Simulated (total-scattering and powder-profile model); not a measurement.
# Pair distribution function of VS₂

VS₂, trigonal, space group P3̄m1 (No. 164); a = 3.270 Å and c = 5.933 Å (computed by DFT). Total scattering of X-rays by this structure would give the G(r) below, computed and cut at Q = 20 Å⁻¹.

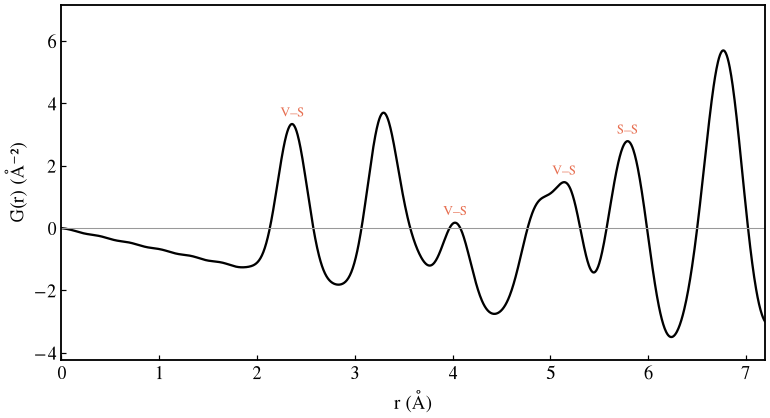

V–S pairs make the first peak, at 2.36 Å. In the structure V has six S neighbours at 2.36 Å. Next come S–S pairs at 3.27 Å and V–V pairs at 3.27 Å. With X-rays a pair counts by the product of its electrons: V–V weighs 2.1 times as much as S–S. Below the first distance there are no pairs, so G(r) falls along −4πρ₀r, here with ρ₀ = 0.055 atoms/Å³.
